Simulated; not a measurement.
**CHSi (doublet): B3LYP, wB97M-V over a scan of the distance Si1–C2, cc-pVDZ**

How well do these functionals follow the top wave-function level for CHSi (doublet) over a scan of the distance Si1–C2?

Computed with an electronic-structure code, Gaussian basis. Level: cc-pVDZ, all electrons in the functionals.

To be run: B3LYP, wB97M-V, at 1.356 Å; 1.536 Å; 1.683 Å; 1.888 Å; 2.046 Å; 2.320 Å; 2.663 Å; 3.058 Å; 3.680 Å; 4.548 Å; 5.842 Å.

26 further runs of the same task are left out: 6 for a known fault of the program, 3 for a mislabelled method, 12 that didn't finish, 5 set aside as unsound or not needed.

## (1) What is computed

The geometry derives from a PBE0/def2-TZVP stationary point (not a proven minimum). One bond is set to the value named and the two fragments are kept rigid.

3 atoms, charge 0, spin multiplicity 2.

Atoms are counted from 1 here; the program's logs count them from 0.

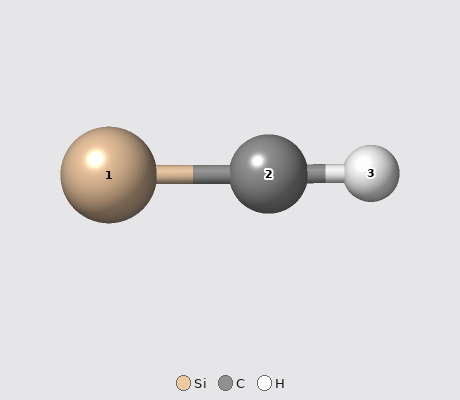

The geometry (silicon light orange, carbon grey, hydrogen white); atoms are numbered from 1 in the order of the file.

Geometry (Å):

```xyz
3

Si    0.0000    0.0000    1.4814
C     0.0000    0.0000   -0.2010
H     0.0000    0.0000   -1.2804
```

No dispersion term is added; wB97M-V holds VV10 nonlocal correlation. B3LYP takes the VWN-RPA correlation.

The geometry shown and the zero of energy belong to the point 1.683 Å. The yardstick, UCCSDT(Q), and other wave-function levels (R restricted, U unrestricted, valence and pair active spaces) come from earlier runs.

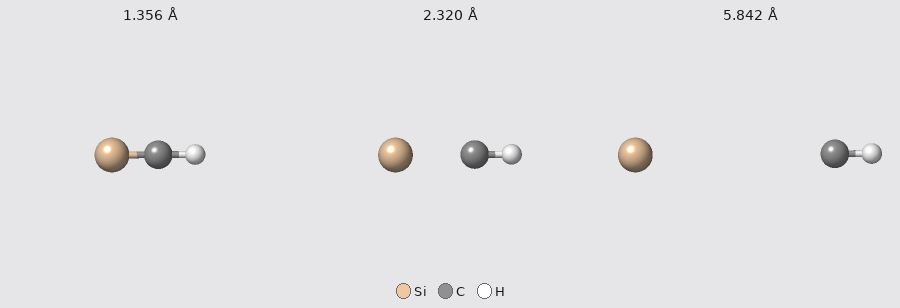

Three points of the scan; sticks are drawn by distance.

## (2) B3LYP, 1.356 Å

in.yaml

```yaml
crystal:
  periodic: [false, false, false]
  atoms:
    - {symbol: Si, position_ang: [0.000000, 0.000000, 1.263808]}
    - {symbol: C, position_ang: [0.000000, 0.000000, -0.092192]}
    - {symbol: H, position_ang: [0.000000, 0.000000, -1.171615]}
basis:
  gaussian: {orbitals: cc-pVDZ}
magnetization: {spin_polarized: true, initial_magnetization: 1}
hamiltonian: {xc: {name: B3LYP}}
```

The run is started by

```sh
> dft run in.yaml --threads 1 --pin off --events-out ev --progress --plain --max-ram 2393MiB
```

Standard output, cut to the lines that bear on the results:

```text
Functional definition: B3LYP
  name "B3LYP"
  cite "Stephens, Devlin, Chabalowski & Frisch, J. Phys. Chem. 98, 11623 (1994) doi:10.1021/j100096a001"
  cite "Becke, Phys. Rev. A 38, 3098 (1988) doi:10.1103/PhysRevA.38.3098"
  cite "Lee, Yang & Parr, Phys. Rev. B 37, 785 (1988) doi:10.1103/PhysRevB.37.785"
  cite "Vosko, Wilk & Nusair, Can. J. Phys. 58, 1200 (1980) doi:10.1139/p80-159"
[...]
362 factors; integrals over basis functions are off by at most 1.2e-3 eV
[...]
mean field -8923.49856446 eV, -327.9325236793 hartree, gradient 1.8e-6 eV, S^2 0.752850; 5 other end points of the search recorded, 0 dependent functions left out
reference -8923.49873153 eV, -327.9325298192 hartree; 11, 10 occupied and 26, 27 virtual orbitals, 362 factors
Total energy: -8923.49873153 eV, -327.9325298192 hartree
```

It took 7 s on 1 thread of Arm Neoverse N1, shared host.

From the report: ⟨S²⟩ of the determinant 0.753 (pure doublet: 0.75).

## (3) B3LYP, 1.536 Å

in.yaml

```yaml
crystal:
  periodic: [false, false, false]
  atoms:
    - {symbol: Si, position_ang: [0.000000, 0.000000, 1.383808]}
    - {symbol: C, position_ang: [0.000000, 0.000000, -0.152192]}
    - {symbol: H, position_ang: [0.000000, 0.000000, -1.231615]}
basis:
  gaussian: {orbitals: cc-pVDZ}
magnetization: {spin_polarized: true, initial_magnetization: 1}
hamiltonian: {xc: {name: B3LYP}}
```

The command is unchanged.

Standard output, cut to the lines that bear on the results:

```text
Functional definition: B3LYP
  name "B3LYP"
  cite "Stephens, Devlin, Chabalowski & Frisch, J. Phys. Chem. 98, 11623 (1994) doi:10.1021/j100096a001"
  cite "Becke, Phys. Rev. A 38, 3098 (1988) doi:10.1103/PhysRevA.38.3098"
  cite "Lee, Yang & Parr, Phys. Rev. B 37, 785 (1988) doi:10.1103/PhysRevB.37.785"
  cite "Vosko, Wilk & Nusair, Can. J. Phys. 58, 1200 (1980) doi:10.1139/p80-159"
[...]
362 factors; integrals over basis functions are off by at most 1.1e-3 eV
[...]
mean field -8926.64278712 eV, -328.0480717309 hartree, gradient 1.0e-5 eV, S^2 0.753834; 4 other end points of the search recorded, 0 dependent functions left out
reference -8926.64295692 eV, -328.0480779708 hartree; 11, 10 occupied and 26, 27 virtual orbitals, 362 factors
Total energy: -8926.64295692 eV, -328.0480779708 hartree
```

It took 4.4 s on 1 thread of Arm Neoverse N1, shared host.

From the report: ⟨S²⟩ of the determinant 0.754 (pure doublet: 0.75).

## (4) B3LYP, 1.683 Å

in.yaml

```yaml
crystal:
  periodic: [false, false, false]
  atoms:
    - {symbol: Si, position_ang: [0.000000, 0.000000, 1.481442]}
    - {symbol: C, position_ang: [0.000000, 0.000000, -0.201009]}
    - {symbol: H, position_ang: [0.000000, 0.000000, -1.280432]}
basis:
  gaussian: {orbitals: cc-pVDZ}
magnetization: {spin_polarized: true, initial_magnetization: 1}
hamiltonian: {xc: {name: B3LYP}}
```

Same command.

Standard output, cut to the lines that bear on the results:

```text
Functional definition: B3LYP
  name "B3LYP"
  cite "Stephens, Devlin, Chabalowski & Frisch, J. Phys. Chem. 98, 11623 (1994) doi:10.1021/j100096a001"
  cite "Becke, Phys. Rev. A 38, 3098 (1988) doi:10.1103/PhysRevA.38.3098"
  cite "Lee, Yang & Parr, Phys. Rev. B 37, 785 (1988) doi:10.1103/PhysRevB.37.785"
  cite "Vosko, Wilk & Nusair, Can. J. Phys. 58, 1200 (1980) doi:10.1139/p80-159"
[...]
362 factors; integrals over basis functions are off by at most 9.4e-4 eV
[...]
mean field -8927.27240812 eV, -328.0712098757 hartree, gradient 3.4e-5 eV, S^2 0.756424; 3 other end points of the search recorded, 0 dependent functions left out
reference -8927.27258110 eV, -328.0712162328 hartree; 11, 10 occupied and 26, 27 virtual orbitals, 362 factors
Total energy: -8927.27258110 eV, -328.0712162328 hartree
```

Run time: 3.4 s. Hardware: 1 thread of Arm Neoverse N1, shared host.

From the report: ⟨S²⟩ of the determinant 0.756 (pure doublet: 0.75).

## (5) B3LYP, 1.888 Å

in.yaml

```yaml
crystal:
  periodic: [false, false, false]
  atoms:
    - {symbol: Si, position_ang: [0.000000, 0.000000, 1.618474]}
    - {symbol: C, position_ang: [0.000000, 0.000000, -0.269526]}
    - {symbol: H, position_ang: [0.000000, 0.000000, -1.348949]}
basis:
  gaussian: {orbitals: cc-pVDZ}
magnetization: {spin_polarized: true, initial_magnetization: 1}
hamiltonian: {xc: {name: B3LYP}}
```

The command is unchanged.

Standard output, cut to the lines that bear on the results:

```text
Functional definition: B3LYP
  name "B3LYP"
  cite "Stephens, Devlin, Chabalowski & Frisch, J. Phys. Chem. 98, 11623 (1994) doi:10.1021/j100096a001"
  cite "Becke, Phys. Rev. A 38, 3098 (1988) doi:10.1103/PhysRevA.38.3098"
  cite "Lee, Yang & Parr, Phys. Rev. B 37, 785 (1988) doi:10.1103/PhysRevB.37.785"
  cite "Vosko, Wilk & Nusair, Can. J. Phys. 58, 1200 (1980) doi:10.1139/p80-159"
[...]
362 factors; integrals over basis functions are off by at most 6.7e-4 eV
[...]
mean field -8926.82956809 eV, -328.0549358048 hartree, gradient 3.2e-5 eV, S^2 0.785076; 3 other end points of the search recorded, 0 dependent functions left out
reference -8926.82974493 eV, -328.0549423038 hartree; 11, 10 occupied and 26, 27 virtual orbitals, 362 factors
Total energy: -8926.82974493 eV, -328.0549423038 hartree
```

It took 2.6 s on 1 thread of Arm Neoverse N1, shared host.

From the report: ⟨S²⟩ of the determinant 0.785 (pure doublet: 0.75).

From 1.683 Å: +0.443 eV.

## (6) B3LYP, 2.046 Å

in.yaml

```yaml
crystal:
  periodic: [false, false, false]
  atoms:
    - {symbol: Si, position_ang: [0.000000, 0.000000, 1.723808]}
    - {symbol: C, position_ang: [0.000000, 0.000000, -0.322192]}
    - {symbol: H, position_ang: [0.000000, 0.000000, -1.401615]}
basis:
  gaussian: {orbitals: cc-pVDZ}
magnetization: {spin_polarized: true, initial_magnetization: 1}
hamiltonian: {xc: {name: B3LYP}}
```

The command is unchanged.

Standard output, cut to the lines that bear on the results:

```text
Functional definition: B3LYP
  name "B3LYP"
  cite "Stephens, Devlin, Chabalowski & Frisch, J. Phys. Chem. 98, 11623 (1994) doi:10.1021/j100096a001"
  cite "Becke, Phys. Rev. A 38, 3098 (1988) doi:10.1103/PhysRevA.38.3098"
  cite "Lee, Yang & Parr, Phys. Rev. B 37, 785 (1988) doi:10.1103/PhysRevB.37.785"
  cite "Vosko, Wilk & Nusair, Can. J. Phys. 58, 1200 (1980) doi:10.1139/p80-159"
[...]
362 factors; integrals over basis functions are off by at most 8.2e-4 eV
[...]
mean field -8926.08411996 eV, -328.0275410916 hartree, gradient 4.4e-5 eV, S^2 0.994931; 3 other end points of the search recorded, 0 dependent functions left out
reference -8926.08429687 eV, -328.0275475928 hartree; 11, 10 occupied and 26, 27 virtual orbitals, 362 factors
Total energy: -8926.08429687 eV, -328.0275475928 hartree
```

It took 3 s on 1 thread of Arm Neoverse N1, shared host.

From the report: ⟨S²⟩ of the determinant 0.995 (pure doublet: 0.75).

From 1.683 Å: +1.188 eV.

## (7) B3LYP, 2.320 Å

in.yaml

```yaml
crystal:
  periodic: [false, false, false]
  atoms:
    - {symbol: Si, position_ang: [0.000000, 0.000000, -1.906474]}
    - {symbol: C, position_ang: [0.000000, 0.000000, 0.413526]}
    - {symbol: H, position_ang: [0.000000, 0.000000, 1.492949]}
basis:
  gaussian: {orbitals: cc-pVDZ}
magnetization: {spin_polarized: true, initial_magnetization: 1}
hamiltonian: {xc: {name: B3LYP}}
```

Launched as before.

Standard output, cut to the lines that bear on the results:

```text
Functional definition: B3LYP
  name "B3LYP"
  cite "Stephens, Devlin, Chabalowski & Frisch, J. Phys. Chem. 98, 11623 (1994) doi:10.1021/j100096a001"
  cite "Becke, Phys. Rev. A 38, 3098 (1988) doi:10.1103/PhysRevA.38.3098"
  cite "Lee, Yang & Parr, Phys. Rev. B 37, 785 (1988) doi:10.1103/PhysRevB.37.785"
  cite "Vosko, Wilk & Nusair, Can. J. Phys. 58, 1200 (1980) doi:10.1139/p80-159"
[...]
362 factors; integrals over basis functions are off by at most 9.3e-4 eV
[...]
mean field -8924.81015748 eV, -327.9807238339 hartree, gradient 1.4e-5 eV, S^2 1.414762; 8 other end points of the search recorded, 0 dependent functions left out
reference -8924.81033428 eV, -327.9807303311 hartree; 11, 10 occupied and 26, 27 virtual orbitals, 362 factors
Total energy: -8924.81033428 eV, -327.9807303311 hartree
```

Run time: 6.5 s. Hardware: 1 thread of Arm Neoverse N1, shared host.

From the report: ⟨S²⟩ of the determinant 1.415 (pure doublet: 0.75). The determinant is far from a pure spin state, so its energy mixes those of several spin states (harmless only where they are near-degenerate, as at dissociation).

From 1.683 Å: +2.462 eV.

## (8) B3LYP, 2.663 Å

in.yaml

```yaml
crystal:
  periodic: [false, false, false]
  atoms:
    - {symbol: Si, position_ang: [0.000000, 0.000000, 2.135141]}
    - {symbol: C, position_ang: [0.000000, 0.000000, -0.527859]}
    - {symbol: H, position_ang: [0.000000, 0.000000, -1.607282]}
basis:
  gaussian: {orbitals: cc-pVDZ}
magnetization: {spin_polarized: true, initial_magnetization: 1}
hamiltonian: {xc: {name: B3LYP}}
```

Launched as before.

Standard output, cut to the lines that bear on the results:

```text
Functional definition: B3LYP
  name "B3LYP"
  cite "Stephens, Devlin, Chabalowski & Frisch, J. Phys. Chem. 98, 11623 (1994) doi:10.1021/j100096a001"
  cite "Becke, Phys. Rev. A 38, 3098 (1988) doi:10.1103/PhysRevA.38.3098"
  cite "Lee, Yang & Parr, Phys. Rev. B 37, 785 (1988) doi:10.1103/PhysRevB.37.785"
  cite "Vosko, Wilk & Nusair, Can. J. Phys. 58, 1200 (1980) doi:10.1139/p80-159"
[...]
362 factors; integrals over basis functions are off by at most 7.6e-4 eV
[...]
mean field -8923.51091856 eV, -327.9329776843 hartree, gradient 1.5e-5 eV, S^2 1.641454; 11 other end points of the search recorded, 0 dependent functions left out
reference -8923.51110380 eV, -327.9329844914 hartree; 11, 10 occupied and 26, 27 virtual orbitals, 362 factors
Total energy: -8923.51110380 eV, -327.9329844914 hartree
```

Wall time 6 s (1 thread of Arm Neoverse N1, shared host).

From the report: ⟨S²⟩ of the determinant 1.641 (pure doublet: 0.75). The determinant is far from a pure spin state, so its energy mixes those of several spin states (harmless only where they are near-degenerate, as at dissociation).

From 1.683 Å: +3.761 eV.

## (9) B3LYP, 3.058 Å

in.yaml

```yaml
crystal:
  periodic: [false, false, false]
  atoms:
    - {symbol: Si, position_ang: [0.000000, 0.000000, 2.398474]}
    - {symbol: C, position_ang: [0.000000, 0.000000, -0.659526]}
    - {symbol: H, position_ang: [0.000000, 0.000000, -1.738949]}
basis:
  gaussian: {orbitals: cc-pVDZ}
magnetization: {spin_polarized: true, initial_magnetization: 1}
hamiltonian: {xc: {name: B3LYP}}
```

The command is unchanged.

Standard output, cut to the lines that bear on the results:

```text
Functional definition: B3LYP
  name "B3LYP"
  cite "Stephens, Devlin, Chabalowski & Frisch, J. Phys. Chem. 98, 11623 (1994) doi:10.1021/j100096a001"
  cite "Becke, Phys. Rev. A 38, 3098 (1988) doi:10.1103/PhysRevA.38.3098"
  cite "Lee, Yang & Parr, Phys. Rev. B 37, 785 (1988) doi:10.1103/PhysRevB.37.785"
  cite "Vosko, Wilk & Nusair, Can. J. Phys. 58, 1200 (1980) doi:10.1139/p80-159"
[...]
362 factors; integrals over basis functions are off by at most 7.8e-4 eV
[...]
mean field -8922.47540338 eV, -327.8949232030 hartree, gradient 2.4e-6 eV, S^2 1.711298; 11 other end points of the search recorded, 0 dependent functions left out
reference -8922.47558548 eV, -327.8949298952 hartree; 11, 10 occupied and 26, 27 virtual orbitals, 362 factors
Total energy: -8922.47558548 eV, -327.8949298952 hartree
```

It took 8 s on 1 thread of Arm Neoverse N1, shared host.

From the report: ⟨S²⟩ of the determinant 1.711 (pure doublet: 0.75). The determinant is far from a pure spin state, so its energy mixes those of several spin states (harmless only where they are near-degenerate, as at dissociation).

From 1.683 Å: +4.797 eV.

## (10) B3LYP, 3.680 Å

in.yaml

```yaml
crystal:
  periodic: [false, false, false]
  atoms:
    - {symbol: Si, position_ang: [0.000000, 0.000000, 2.813141]}
    - {symbol: C, position_ang: [0.000000, 0.000000, -0.866859]}
    - {symbol: H, position_ang: [0.000000, 0.000000, -1.946282]}
basis:
  gaussian: {orbitals: cc-pVDZ}
magnetization: {spin_polarized: true, initial_magnetization: 1}
hamiltonian: {xc: {name: B3LYP}}
```

Same command.

Standard output, cut to the lines that bear on the results:

```text
Functional definition: B3LYP
  name "B3LYP"
  cite "Stephens, Devlin, Chabalowski & Frisch, J. Phys. Chem. 98, 11623 (1994) doi:10.1021/j100096a001"
  cite "Becke, Phys. Rev. A 38, 3098 (1988) doi:10.1103/PhysRevA.38.3098"
  cite "Lee, Yang & Parr, Phys. Rev. B 37, 785 (1988) doi:10.1103/PhysRevB.37.785"
  cite "Vosko, Wilk & Nusair, Can. J. Phys. 58, 1200 (1980) doi:10.1139/p80-159"
[...]
362 factors; integrals over basis functions are off by at most 7.9e-4 eV
[...]
mean field -8922.01719144 eV, -327.8780842250 hartree, gradient 4.7e-6 eV, S^2 1.747148; 12 other end points of the search recorded, 0 dependent functions left out
reference -8922.01737148 eV, -327.8780908415 hartree; 11, 10 occupied and 26, 27 virtual orbitals, 362 factors
Total energy: -8922.01737148 eV, -327.8780908415 hartree
```

Run time: 9 s. Hardware: 1 thread of Arm Neoverse N1, shared host.

From the report: ⟨S²⟩ of the determinant 1.747 (pure doublet: 0.75). The determinant is far from a pure spin state, so its energy mixes those of several spin states (harmless only where they are near-degenerate, as at dissociation).

From 1.683 Å: +5.255 eV.

## (11) B3LYP, 4.548 Å

in.yaml

```yaml
crystal:
  periodic: [false, false, false]
  atoms:
    - {symbol: Si, position_ang: [0.000000, 0.000000, -3.391808]}
    - {symbol: C, position_ang: [0.000000, 0.000000, 1.156192]}
    - {symbol: H, position_ang: [0.000000, 0.000000, 2.235615]}
basis:
  gaussian: {orbitals: cc-pVDZ}
magnetization: {spin_polarized: true, initial_magnetization: 1}
hamiltonian: {xc: {name: B3LYP}}
```

The command is unchanged.

Standard output, cut to the lines that bear on the results:

```text
Functional definition: B3LYP
  name "B3LYP"
  cite "Stephens, Devlin, Chabalowski & Frisch, J. Phys. Chem. 98, 11623 (1994) doi:10.1021/j100096a001"
  cite "Becke, Phys. Rev. A 38, 3098 (1988) doi:10.1103/PhysRevA.38.3098"
  cite "Lee, Yang & Parr, Phys. Rev. B 37, 785 (1988) doi:10.1103/PhysRevB.37.785"
  cite "Vosko, Wilk & Nusair, Can. J. Phys. 58, 1200 (1980) doi:10.1139/p80-159"
[...]
362 factors; integrals over basis functions are off by at most 8.0e-4 eV
[...]
mean field -8921.87840086 eV, -327.8729837652 hartree, gradient 8.2e-6 eV, S^2 1.755002; 14 other end points of the search recorded, 0 dependent functions left out
reference -8921.87859646 eV, -327.8729909533 hartree; 11, 10 occupied and 26, 27 virtual orbitals, 362 factors
Total energy: -8921.87859646 eV, -327.8729909533 hartree
```

It took 18 s on 1 thread of Arm Neoverse N1, shared host.

From the report: ⟨S²⟩ of the determinant 1.755 (pure doublet: 0.75). The determinant is far from a pure spin state, so its energy mixes those of several spin states (harmless only where they are near-degenerate, as at dissociation).

From 1.683 Å: +5.394 eV.

## (12) B3LYP, 5.842 Å

in.yaml

```yaml
crystal:
  periodic: [false, false, false]
  atoms:
    - {symbol: Si, position_ang: [0.000000, 0.000000, 4.254474]}
    - {symbol: C, position_ang: [0.000000, 0.000000, -1.587526]}
    - {symbol: H, position_ang: [0.000000, 0.000000, -2.666949]}
basis:
  gaussian: {orbitals: cc-pVDZ}
magnetization: {spin_polarized: true, initial_magnetization: 1}
hamiltonian: {xc: {name: B3LYP}}
```

The command is unchanged.

Standard output, cut to the lines that bear on the results:

```text
Functional definition: B3LYP
  name "B3LYP"
  cite "Stephens, Devlin, Chabalowski & Frisch, J. Phys. Chem. 98, 11623 (1994) doi:10.1021/j100096a001"
  cite "Becke, Phys. Rev. A 38, 3098 (1988) doi:10.1103/PhysRevA.38.3098"
  cite "Lee, Yang & Parr, Phys. Rev. B 37, 785 (1988) doi:10.1103/PhysRevB.37.785"
  cite "Vosko, Wilk & Nusair, Can. J. Phys. 58, 1200 (1980) doi:10.1139/p80-159"
[...]
362 factors; integrals over basis functions are off by at most 8.0e-4 eV
[...]
mean field -8921.84181504 eV, -327.8716392613 hartree, gradient 5.3e-6 eV, S^2 1.758482; 16 other end points of the search recorded, 0 dependent functions left out
reference -8921.84202930 eV, -327.8716471352 hartree; 11, 10 occupied and 26, 27 virtual orbitals, 362 factors
Total energy: -8921.84202930 eV, -327.8716471352 hartree
```

It took 20 s on 1 thread of Arm Neoverse N1, shared host.

From the report: ⟨S²⟩ of the determinant 1.758 (pure doublet: 0.75). The determinant is far from a pure spin state, so its energy mixes those of several spin states (harmless only where they are near-degenerate, as at dissociation).

From 1.683 Å: +5.431 eV.

## (13) wB97M-V, 1.356 Å

in.yaml

```yaml
crystal:
  periodic: [false, false, false]
  atoms:
    - {symbol: Si, position_ang: [0.000000, 0.000000, 1.263808]}
    - {symbol: C, position_ang: [0.000000, 0.000000, -0.092192]}
    - {symbol: H, position_ang: [0.000000, 0.000000, -1.171615]}
basis:
  gaussian: {orbitals: cc-pVDZ}
magnetization: {spin_polarized: true, initial_magnetization: 1}
hamiltonian: {xc: {name: wB97M-V}}
output: {forces: true, orbitals: {seedname: orbitals}}
```

The command is unchanged.

Standard output:

```text
Functional definition: wB97M-V
  name "wB97M-V"
  cite "Mardirossian & Head-Gordon, J. Chem. Phys. 144, 214110 (2016) doi:10.1063/1.4952647"
  cite "Becke, J. Chem. Phys. 107, 8554 (1997) doi:10.1063/1.475007"
  cite "Vydrov & Van Voorhis, J. Chem. Phys. 133, 244103 (2010) doi:10.1063/1.3521275"
  # Of w^i u^j: cxij and so on, Table III.
  parameter omega = 0.3/bohr
  parameter cx = 0.15
  parameter cx01 = 1.007
  parameter cx10 = 0.259
  parameter css00 = 0.443
  parameter css04 = -1.437
  parameter css10 = -4.535
  parameter css20 = -3.390
  parameter css43 = 4.278
  parameter cos00 = 1.000
  parameter cos10 = 1.358
  parameter cos20 = 2.924
  parameter cos21 = -8.812
  parameter cos60 = -1.390
  parameter cos61 = 9.142
  parameter b = 6.0
  parameter c = 0.01
  gx(w, u) = 1 - cx + cx01*u + cx10*w
  gss(w, u) = css00 + css04*u^4 + css10*w + css20*w^2 + css43*w^4*u^3
  gos(w, u) = cos00 + cos10*w + (cos20 + cos21*u)*w^2 + (cos60 + cos61*u)*w^6
  exchange = spin_sum(e_x_unif_sr(omega)*gx(b97_w, b97_u_x)) + cx*exact_x_sr(omega) + exact_x_lr(omega)
  correlation = spin_sum(e_c_pw_mod_same_spin*gss(b97_w, b97_u_same))
      + integral(e_c_pw_mod_opposite_spin*gos(b97_w_opposite, b97_u_opposite)) + vv10(b, c)
362 factors; integrals over basis functions are off by at most 1.2e-3 eV
122 factors; integrals over basis functions are off by at most 1.5e-5 eV
mean field evaluation 1: about -8913.5640 eV, gradient 3.9e1 eV
mean field evaluation 2: about -8904.3594 eV, gradient 5.2e1 eV
mean field evaluation 4: about -8921.6486 eV, gradient 7.7e-1 eV
mean field evaluation 8: about -8921.7026 eV, gradient 9.6e-2 eV
mean field evaluation 16: about -8921.7032 eV, gradient 4.6e-5 eV
mean field evaluation 32: about -8922.0778 eV, gradient 4.9e-5 eV
mean field -8922.07778029 eV, -327.8803108242 hartree, gradient 8.7e-7 eV, S^2 0.752784; 3 other end points of the search recorded, 0 dependent functions left out
the calculation of the forces begins
reference -8922.07780824 eV, -327.8803118512 hartree; 11, 10 occupied and 26, 27 virtual orbitals, 362 factors
Total energy: -8922.07780824 eV, -327.8803118512 hartree
Atom 0 at     0.000000     0.000000     1.263808 Å, force     0.000000    -0.000000    28.882590 eV/Å
Atom 1 at     0.000000     0.000000    -0.092192 Å, force    -0.000000     0.000000   -28.725935 eV/Å
Atom 2 at     0.000000     0.000000    -1.171615 Å, force     0.000000     0.000000    -0.156655 eV/Å
Dipole moment:     0.000000    -0.000000    -0.202167 e Å
```

Wall time 20 s (1 thread of Arm Neoverse N1, shared host).

From the report: ⟨S²⟩ of the determinant 0.753 (pure doublet: 0.75).

[end of part 1 of 3]
